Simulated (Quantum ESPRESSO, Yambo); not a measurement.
Related calculations, starting from V2O5 (Pmmn).

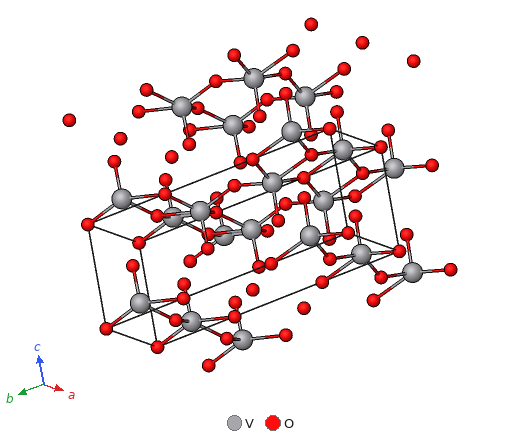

The structure (vanadium grey, oxygen red). Bonds to atoms that aren't drawn are left out. 2×1×2 cells are drawn. Some periodic images of atoms are drawn too.

Symmetry: Pmmn, No. 59, orthorhombic system. The conventional cell has a = 3.564 Å, b = 11.512 Å, c = 4.368 Å, α = 90.00°, β = 90.00°, γ = 90.00°. Nearest to V lie 5 O at 1.58 to 2.02 Å. Nearest to O lie 1 V at 1.58 Å. Nearest to O lie 3 V at 1.88 to 2.02 Å. O has 2 V at 1.78 Å nearest. Farther neighbours and most contacts between anions are not listed.

```cif
data_structure
_symmetry_space_group_name_H-M 'P 1'
_symmetry_Int_Tables_number 1
_cell_length_a 3.5640
_cell_length_b 11.5120
_cell_length_c 4.3680
_cell_angle_alpha 90.000
_cell_angle_beta 90.000
_cell_angle_gamma 90.000
_cell_volume 179.21
loop_
_atom_site_label
_atom_site_type_symbol
_atom_site_fract_x
_atom_site_fract_y
_atom_site_fract_z
_atom_site_occupancy
V1 V 0.00000 0.85118 0.10830 1
V2 V 0.00000 0.14882 0.10830 1
V3 V 0.50000 0.35118 0.89170 1
V4 V 0.50000 0.64882 0.89170 1
O5 O 0.00000 0.85430 0.46900 1
O6 O 0.00000 0.14570 0.46900 1
O7 O 0.50000 0.35430 0.53100 1
O8 O 0.50000 0.64570 0.53100 1
O9 O 0.00000 0.68110 0.99700 1
O10 O 0.00000 0.31890 0.99700 1
O11 O 0.50000 0.18110 0.00300 1
O12 O 0.50000 0.81890 0.00300 1
O13 O 0.00000 0.00000 0.99900 1
O14 O 0.50000 0.50000 0.00100 1
```

The cell and positions come from the Crystallography Open Database and are kept as given unless a step says otherwise.

G0W0 on LDA (4×1×4 mesh, Godby-Needs plasmon pole) with the bands raised and the other setting held. Program: Yambo 5.3.0.

| run | 1000 / bands | G0W0 gap (eV) |
| --- | --- | --- |
| 403 bands, screening to 74.8 eV | 2.481 | 3.619 |
| 304 bands, screening to 74.8 eV | 3.289 | 3.640 |
| 217 bands, screening to 74.8 eV | 4.608 | 3.672 |
| 99 bands, screening to 74.8 eV | 10.1 | 3.812 |
| 76 bands, screening to 74.8 eV | 13.16 | 3.986 |

Q: Fit the values against 1000 / bands by a straight line and predict the withheld run, 143 bands, screening to 74.8 eV (1000 / bands = 6.993). How good is the prediction?

Least squares: the means are x = 6.728 and y = 3.746 eV; Σ(x − x̄)(y − ȳ) = 2.828 and Σ(x − x̄)² = 87.07, so the slope is 0.03248.

G0W0: 3.527 +0.0325 x eV, with an r.m.s. residual of 0.024 eV. It predicts 3.754 eV; the run gave 3.682 eV, a miss of −0.072 eV, 20 % of the range of the series. The form is too simple for this series: the cheapest rung is not yet where the law holds.

With all rows in place the slope between neighbours lies between +0.0043 and +0.05669, so the series is no line and its intercept is not to be trusted; the two rows nearest to it give 3.554 eV.

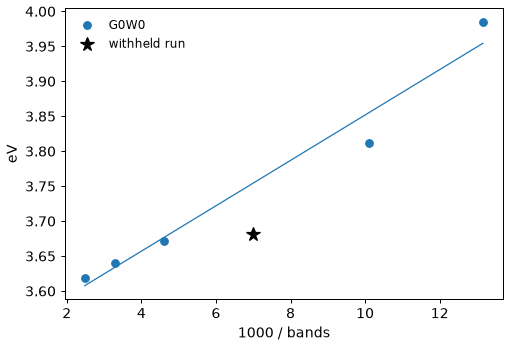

The fit and the withheld run.

Bands and cutoff are coupled, so one setting never gives the basis limit.

Limits: not at the basis limit; no spin polarisation; coarse k mesh.

Measured cost of this study's runs, whether or not they are used above (LDA, V2O5, 14 atoms, cutoff 76 Ry), on shared hosts:

| program | run | k-mesh | bands | hardware | wall time |
| --- | --- | --- | --- | --- | --- |
| Quantum ESPRESSO's pw.x | SCF | 6×2×6 | – | 8 MPI ranks of AMD EPYC 7R43 (Zen 3) | 2.8 min |
| Quantum ESPRESSO's pw.x | states at fixed density | 4×1×4 | 403 | 8 MPI ranks of AMD EPYC 7R43 (Zen 3) | 1.8 min |

Each time is that of one step. Some steps read the files of earlier runs, which need not all be listed here.

[Paths, hosts, dates, memory and timing lines, banners, echoed tables and standing remarks are left out of the program output.]

[Logs are printed without paths, hosts, clocks, repeated set-up lines and the standing remarks that a program may print on its own settings, such as how far it seeks lower states.]

[Runs of the session that timed out or met a known fault of the program may be left out.]

[Hosts, paths, dates, database ids (printed as entryN), source tags and the programs' standing remarks are cut or masked in the printed files.]

[This study's Quantum ESPRESSO runs used version 7.5.]
